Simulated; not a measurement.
Single-point calculation of EuZn2Si2 (part 1 of 2)

- system: EuZn2Si2 (20 atoms in the cell)
- method: DFT, PBEsol, plane waves, PAW, spin-polarised

The structure derives from a Materials Project entry. Some settings of this run were made unusual or wrong on purpose. Figures and captions count atoms from 1; the log counts them from 0 in places.

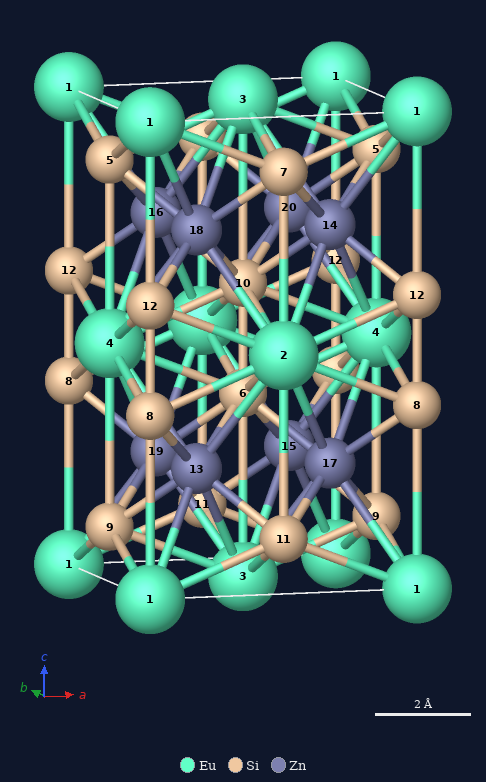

The structure (ball-and-stick view of the cell of the calculation, seen slightly off an axis; atoms are numbered from 1 in the order of the input). An atom can appear more than once, as a periodic image.

Input:
```yaml
crystal:
  lattice:
    - [4.1531681137, -4.1531681137, 0.0]
    - [-4.1531681137, -4.1531681137, 0.0]
    - [0.0, 0.0, -10.1345946669]
  atoms:
    - { symbol: Eu, position: [0.0, 0.0, 0.0], spin: 7.37 }
    - { symbol: Eu, position: [0.5, 0.0, 0.5], spin: 7.37 }
    - { symbol: Eu, position: [0.5, 0.5, 0.0], spin: 7.37 }
    - { symbol: Eu, position: [0.0, 0.5, 0.5], spin: 7.37 }
    - { symbol: Si, position: [0.0, 0.5, 0.8845495023] }
    - { symbol: Si, position: [0.5, 0.5, 0.3845495023] }
    - { symbol: Si, position: [0.5, 1.0, 0.8845495023] }
    - { symbol: Si, position: [0.0, 1.0, 0.3845495023] }
    - { symbol: Si, position: [0.0, 0.5, 0.1154504977] }
    - { symbol: Si, position: [0.5, 0.5, 0.6154504977] }
    - { symbol: Si, position: [0.5, 1.0, 0.1154504977] }
    - { symbol: Si, position: [0.0, 1.0, 0.6154504977] }
    - { symbol: Zn, position: [0.25, 0.25, 0.25] }
    - { symbol: Zn, position: [0.75, 0.25, 0.75] }
    - { symbol: Zn, position: [0.75, 0.75, 0.25] }
    - { symbol: Zn, position: [0.25, 0.75, 0.75] }
    - { symbol: Zn, position: [0.75, 0.25, 0.25] }
    - { symbol: Zn, position: [0.25, 0.25, 0.75] }
    - { symbol: Zn, position: [0.25, 0.75, 0.25] }
    - { symbol: Zn, position: [0.75, 0.75, 0.75] }
basis:
  ecutwfc: 420
  xc_grid: 2
kpoints:
  mp_grid: { grid: [4, 3, 3], shift: [0.5, 0.5, 0.5] }
hamiltonian:
  xc: pbesol
scf:
  occupations: { method: gaussian, width: 0.05 }
  lower_state_search: "off"
  max_iter: 75
output:
  forces: true
  eigenvalues: true
  stress: true
magnetization:
  spin_polarized: true
```

Hardware: 8 threads of AMD EPYC (Zen 3), 32 GiB of memory available, shared host.

Run as:
```bash
dft run input.yaml --threads 8 --pin off --max-ram 14336MiB --backend cpu --events-out ev --progress --plain --runs-dir out
```

The program's output:
```
Warning: crystal.symmetry: narrowed to the stabiliser of the k-point mesh — unitary ops 64 → 32; excluded 32 operations that carry a point of the 4×3×3 mesh (shift [0.5, 0.5, 0.5]) off the mesh (the run samples exactly the mesh kpoints.mp_grid names, as under crystal.symmetry.detect: false, and its converged state has the mesh's symmetry, not the crystal's; ε∞, the Born charges and the force constants of a linear response (`dielectric:` by the response, `phonons.method: dfpt`) are averaged over those of the crystal's operations that the state keeps within a tolerance, where `mesh_tensors`, `unaveraged_element` or `gamma_mean_max_change_ev_ang2` stands beside them; a row that `dielectric.field_direction` solves alone is averaged likewise, with nothing beside; a Γ-centred mesh of equal divisions is mapped onto itself by every operation and keeps the whole group, as does a half-shifted one under kpoints.further_shifts: images)
Engine: dft, x86_64-unknown-linux-gnu
Pseudopotentials: kind: paw
Pseudopotential: Eu, paw, valence charge 17, recommended cutoff 420 eV (normal), Eu.paw
Pseudopotential: Si, paw, valence charge 4, recommended cutoff 420 eV (normal), Si.paw
Pseudopotential: Zn, paw, valence charge 12, recommended cutoff 420 eV (normal), Zn.paw
Functional definition: PBEsol
  exchange = pbesol_x
  correlation = pbesol_c
Crystal: 20 atoms, lattice volume = 349.619 Å³
Basis set: ecut = 420 eV, 6797 PW (Γ), exchange–correlation on 80×80×144 points (8 copies of the dense FFT grid, shifted against one another)
Bands: 136, of which v1, the nominal top of the filled ones, is band 98 counted from 1 (97 counted from 0)
Symmetry: 32 space group operations
k-points: 8 of 36
Non-local potential: Eu, projectors of the file, l = 0: 3, l = 1: 2, l = 2: 2, l = 3: 3
Non-local potential: Si, projectors of the file, l = 0: 2, l = 1: 2, l = 2: 2
Non-local potential: Zn, projectors of the file, l = 0: 2, l = 1: 2, l = 2: 3, l = 3: 1
PAW form: soft (Blöchl's): semilocal exchange-correlation on the pseudo side does not see the compensation charge
PAW frozen core: Eu, regenerated for the run's functional, and the local potential with it (the file was generated under x = pbe(κ = 0.804, μ = 0.2195149727645171), c = pbe(β = 0.06672455060314922))
PAW frozen core: Si, regenerated for the run's functional, and the local potential with it (the file was generated under x = pbe(κ = 0.804, μ = 0.2195149727645171), c = pbe(β = 0.06672455060314922))
PAW frozen core: Zn, regenerated for the run's functional, and the local potential with it (the file was generated under x = pbe(κ = 0.804, μ = 0.2195149727645171), c = pbe(β = 0.06672455060314922))
PAW one-centre angular grid: Eu, 590 points (default); XC on 64 Gauss nodes
PAW one-centre angular grid: Si, 110 points (default); XC on 64 Gauss nodes
PAW one-centre angular grid: Zn, 590 points (default); XC on 64 Gauss nodes
Initial density: superposition of atomic densities (chi_scale 0.1, normalization cell)
Starting moments: Σ|m| = 29.48 μB on 4 of 20 sites
Initial wavefunctions: pseudopotential atomic-orbital guess
Functional: x = pbesol(κ = 0.804, μ = 0.12345679012345678), c = pbesol(β = 0.046)
SCF iter   1: F=—  HF=-65883.338954 eV  |F-HF|=—  |Δ(HF+E_count)|=         —  Δρ=2.09e-1 (↑2.09e-1 ↓1.59e-1)  dr2=3.70e1  dr2_m=1.04e2  M=28.939 μB ∫|m|=30.003 μB  β_m=1.00  ethr=3.10e-3  ⟨swp⟩=6.9  Hψ=9920  notcnv=0  defer=22
preconditioner: auto → Resta (q_TF=auto, 2.477 Å⁻¹)  ε∞=10.8  [insulator: Δε(μ)=0.052 eV  Ē_g=8.690 eV  σ=0.050 eV  W_gap=0.54  n_scr=106 (ndim 8)  ℏωp=27.2 eV  f_vac=0.000  D(μ)=6.44/eV (n_scr^D=36)  ε∞_Penn≈10.8]
spin=Collinear: Resta preconditioning applied to the charge; magnetization (m = ρ↑ − ρ↓) channel mixes plain (no charge-response kernel on spin).
SCF iter   2: F=—  HF=-65861.040761 eV  |F-HF|=—  |Δ(HF+E_count)|=    2.23e1  Δρ=2.02e-2 (↑1.43e-2 ↓2.02e-2)  dr2=4.47e0  dr2_m=4.14e-1  M=27.356 μB ∫|m|=28.348 μB  β_m=0.30  ethr=3.10e-3  ⟨swp⟩=3.9  Hψ=5567  notcnv=0  defer=287
preconditioner: auto → Kerker (q_TF=auto, 2.477 Å⁻¹)  [metal: Δε(μ)=0.018 eV  Ē_g=9.750 eV  σ=0.050 eV  W_gap=0.20  n_scr=106 (ndim 8)  ℏωp=27.2 eV  f_vac=0.000  D(μ)=12.21/eV (n_scr^D=108)]
spin=Collinear: Kerker preconditioning applied to the charge; magnetization (m = ρ↑ − ρ↓) channel mixes plain (no charge-response kernel on spin).
SCF iter   3: F=—  HF=-65869.783365 eV  |F-HF|=—  |Δ(HF+E_count)|=    8.74e0  Δρ=2.83e-2 (↑2.83e-2 ↓1.28e-2)  dr2=4.19e0  dr2_m=9.58e-1  M=28.001 μB ∫|m|=28.841 μB  β_m=1.00  ethr=2.28e-3  ⟨swp⟩=2.0  Hψ=3742  notcnv=0  defer=288
SCF iter   4: F=—  HF=-65877.027328 eV  |F-HF|=—  |Δ(HF+E_count)|=    7.24e0  Δρ=2.39e-2 (↑2.39e-2 ↓5.13e-3)  dr2=1.88e0  dr2_m=5.16e-1  M=26.740 μB ∫|m|=27.618 μB  β_m=0.30  ethr=2.14e-3  ⟨swp⟩=5.1  Hψ=5789  notcnv=0  defer=291
SCF iter   5: F=—  HF=-65881.138906 eV  |F-HF|=—  |Δ(HF+E_count)|=    4.11e0  Δρ=3.36e-3 (↑3.36e-3 ↓3.26e-3)  dr2=8.38e-2  dr2_m=1.21e-2  M=27.354 μB ∫|m|=28.171 μB  β_m=1.00  ethr=9.59e-4  ⟨swp⟩=3.2  Hψ=3857  notcnv=0  defer=287
SCF iter   6: F=—  HF=-65883.618438 eV  |F-HF|=—  |Δ(HF+E_count)|=    2.48e0  Δρ=5.92e-3 (↑5.92e-3 ↓2.16e-3)  dr2=1.50e-1  dr2_m=1.92e-2  M=27.626 μB ∫|m|=28.380 μB  β_m=1.00  ethr=4.28e-5  ⟨swp⟩=2.9  Hψ=4231  notcnv=0  defer=291
SCF iter   7: F=—  HF=-65884.725146 eV  |F-HF|=—  |Δ(HF+E_count)|=    1.11e0  Δρ=1.23e-3 (↑8.67e-4 ↓1.23e-3)  dr2=3.61e-3  dr2_m=2.77e-3  M=27.501 μB ∫|m|=28.262 μB  β_m=0.30  ethr=4.28e-5  ⟨swp⟩=3.8  Hψ=4182  notcnv=0  defer=288
SCF iter   8: F=—  HF=-65885.178668 eV  |F-HF|=—  |Δ(HF+E_count)|=   4.54e-1  Δρ=2.01e-3 (↑2.01e-3 ↓1.31e-3)  dr2=2.80e-2  dr2_m=2.22e-3  M=27.576 μB ∫|m|=28.319 μB  β_m=1.00  ethr=1.84e-6  ⟨swp⟩=2.2  Hψ=4065  notcnv=0  defer=287
SCF iter   9: F=—  HF=-65885.411863 eV  |F-HF|=—  |Δ(HF+E_count)|=   2.33e-1  Δρ=4.17e-3 (↑4.17e-3 ↓4.93e-4)  dr2=4.90e-2  dr2_m=1.62e-2  M=27.399 μB ∫|m|=28.173 μB  β_m=0.30  ethr=1.84e-6  ⟨swp⟩=3.8  Hψ=4543  notcnv=0  defer=295
SCF iter  10: F=—  HF=-65885.504600 eV  |F-HF|=—  |Δ(HF+E_count)|=   9.27e-2  Δρ=9.16e-4 (↑9.16e-4 ↓3.46e-4)  dr2=3.47e-3  dr2_m=6.93e-4  M=27.547 μB ∫|m|=28.297 μB  β_m=1.00  ethr=1.84e-6  ⟨swp⟩=2.7  Hψ=4023  notcnv=0  defer=295
SCF iter  11: F=—  HF=-65885.556370 eV  |F-HF|=—  |Δ(HF+E_count)|=   5.18e-2  Δρ=2.26e-4 (↑1.64e-4 ↓2.26e-4)  dr2=2.82e-4  dr2_m=6.09e-5  M=27.534 μB ∫|m|=28.287 μB  β_m=1.00  ethr=1.77e-6  ⟨swp⟩=2.6  Hψ=3585  notcnv=0  defer=295
SCF iter  12: F=—  HF=-65885.582013 eV  |F-HF|=—  |Δ(HF+E_count)|=   2.56e-2  Δρ=1.18e-4 (↑1.13e-4 ↓1.18e-4)  dr2=1.26e-4  dr2_m=1.25e-5  M=27.536 μB ∫|m|=28.289 μB  β_m=0.30  ethr=1.44e-7  ⟨swp⟩=2.1  Hψ=3752  notcnv=0  defer=295
Mixer restart at iter 12: flushing history
spin-set hold released at iteration 12 (site moments contracting): the magnetisation degrees of freedom join the quasi-Newton model from the next iteration; the mixer history was flushed
SCF iter  13: F=—  HF=-65885.593466 eV  |F-HF|=—  |Δ(HF+E_count)|=   1.15e-2  Δρ=2.51e-4 (↑2.51e-4 ↓1.37e-4)  dr2=5.02e-5  dr2_m=1.19e-4  M=27.527 μB ∫|m|=28.282 μB  β_m=0.58  ethr=6.44e-8  ⟨swp⟩=2.1  Hψ=3708  notcnv=0  defer=295
SCF iter  14: F=—  HF=-65885.605959 eV  |F-HF|=—  |Δ(HF+E_count)|=   1.25e-2  Δρ=1.64e-3 (↑1.64e-3 ↓1.50e-4)  dr2=1.00e-2  dr2_m=1.96e-3  M=27.581 μB ∫|m|=28.325 μB  β_m=0.39  ethr=2.56e-8  ⟨swp⟩=3.3  Hψ=5179  notcnv=0  defer=295
SCF iter  15: F=—  HF=-65885.605098 eV  |F-HF|=—  |Δ(HF+E_count)|=   8.61e-4  Δρ=2.99e-4 (↑2.99e-4 ↓9.83e-5)  dr2=1.50e-4  dr2_m=1.24e-4  M=27.526 μB ∫|m|=28.280 μB  β_m=0.70  ethr=2.56e-8  ⟨swp⟩=3.2  Hψ=4193  notcnv=0  defer=295
SCF iter  16: F=—  HF=-65885.605118 eV  |F-HF|=—  |Δ(HF+E_count)|=   2.00e-5  Δρ=2.70e-4 (↑2.70e-4 ↓3.25e-5)  dr2=2.03e-4  dr2_m=7.08e-5  M=27.526 μB ∫|m|=28.280 μB  β_m=0.85  ethr=2.56e-8  ⟨swp⟩=1.4  Hψ=2197  notcnv=0  defer=295
SCF iter  17: F=—  HF=-65885.605101 eV  |F-HF|=—  |Δ(HF+E_count)|=   1.62e-5  Δρ=7.87e-6 (↑7.87e-6 ↓3.45e-6)  dr2=2.22e-7  dr2_m=4.93e-8  M=27.533 μB ∫|m|=28.286 μB  β_m=0.92  ethr=2.56e-8  ⟨swp⟩=2.0  Hψ=2607  notcnv=0  defer=295
SCF iter  18: F=—  HF=-65885.605154 eV  |F-HF|=—  |Δ(HF+E_count)|=   5.22e-5  Δρ=9.22e-6 (↑9.22e-6 ↓3.11e-6)  dr2=3.78e-7  dr2_m=5.26e-8  M=27.534 μB ∫|m|=28.286 μB  β_m=0.92  ethr=5.10e-11  ⟨swp⟩=15.1  Hψ=14207  notcnv=0
SCF iter  19: F=—  HF=-65885.605154 eV  |F-HF|=—  |Δ(HF+E_count)|=   3.22e-8  Δρ=5.01e-6 (↑5.01e-6 ↓1.87e-6)  dr2=1.08e-7  dr2_m=1.48e-8  M=27.534 μB ∫|m|=28.286 μB  β_m=0.76  ethr=1.13e-10  ⟨swp⟩=2.0  Hψ=2794  notcnv=0
SCF iter  20: F=-65885.605153 eV  HF=-65885.605153 eV  |F-HF|=1.75e-10  |Δ(HF+E_count)|=   2.30e-8  Δρ=5.11e-7 (↑5.11e-7 ↓1.94e-7)  dr2=6.90e-10  dr2_m=2.75e-10  M=27.533 μB ∫|m|=28.286 μB  ethr=5.10e-11  ⟨swp⟩=4.1  Hψ=6190  notcnv=0
SCF 1 converged in 20 iterations: F = -65885.605153 eV  dr2 = 6.90e-10
  greatest PAW one-centre occupation: 1.000 electrons in one spin orbital (limit 2), on the Eu atom at site 3 (counted from 0), in its partial waves of l = 0
```

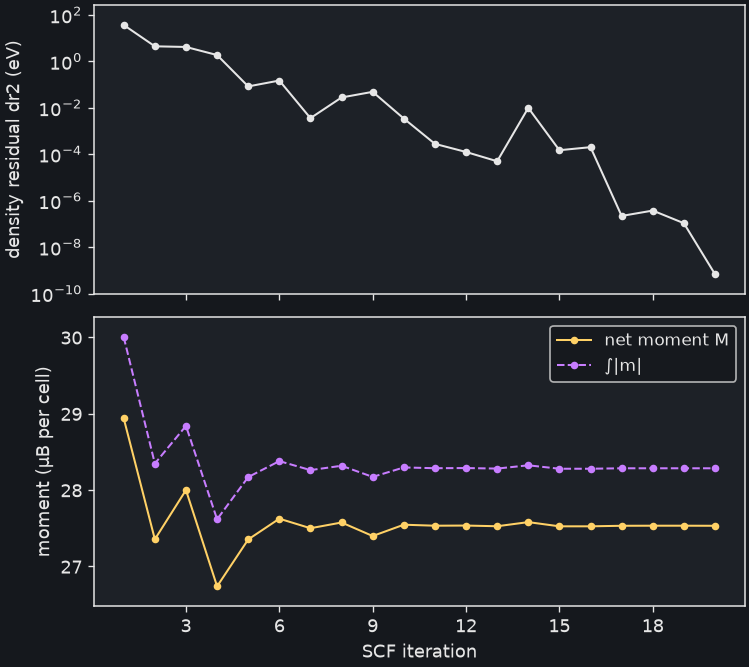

Convergence of the self-consistent field: density residual dr2 and magnetic moment against the SCF iteration. The residual falls unevenly and jumps up by a factor of two or more 2 times on the way down. The net moment goes from 28.9 to 27.5 μB per cell.

```
SCF converged after 20 iterations
Magnetization: 27.5334 μB (111.7667 up, 84.2333 down)
Absolute magnetization: 28.3136 μB (∫|ρ↑−ρ↓|, with the PAW one-centre terms)
Spin contamination: 0.3904 ħ² per cell (⟨S²⟩ above its minimum at these occupations)
Per-site moments (μB) at R_I (Å): [(6.704402350655917, 1.3040093672338349), (6.704402350655917, 1.3040093672338349), (6.704402350655917, 1.3040093672338349), (6.704402350655917, 1.3040093672338349), (-0.021461437335055254, 0.9652862985821311), (-0.021461437335055643, 0.9652862985821309), (-0.02146143733505527, 0.9652862985821311), (-0.02146143733505561, 0.9652862985821309), (-0.021461437335055303, 0.9652862985821311), (-0.021461437335055986, 0.9652862985821309), (-0.021461437335055445, 0.9652862985821311), (-0.021461437335056073, 0.9652862985821309), (-0.004592055714192324, 1.0247631686192438), (-0.004592055714192434, 1.0247631686192435), (-0.004592055714192335, 1.0247631686192438), (-0.004592055714192494, 1.0247631686192435), (-0.004592055714192319, 1.0247631686192438), (-0.0045920557141924815, 1.0247631686192435), (-0.004592055714192358, 1.0247631686192438), (-0.004592055714192435, 1.0247631686192435)]
Free energy (F): -65885.605153 eV
Harris-Foulkes:  -65885.605153 eV  (|F-HF|=1.75e-10)
Internal energy: -65885.590650 eV  (E = F + TS)
E sigma→0 (E₀):  -65885.597902 eV
Entropy (-TS):   -0.014504 eV (-0.725 meV/atom)
Fermi energy:    11.945500 eV
```

Cost: the run behind this (20 atoms in its input) took 12 s of wall time on 8 threads of AMD EPYC 7R43 (Zen 3). The machine was shared, and the program was a development build.
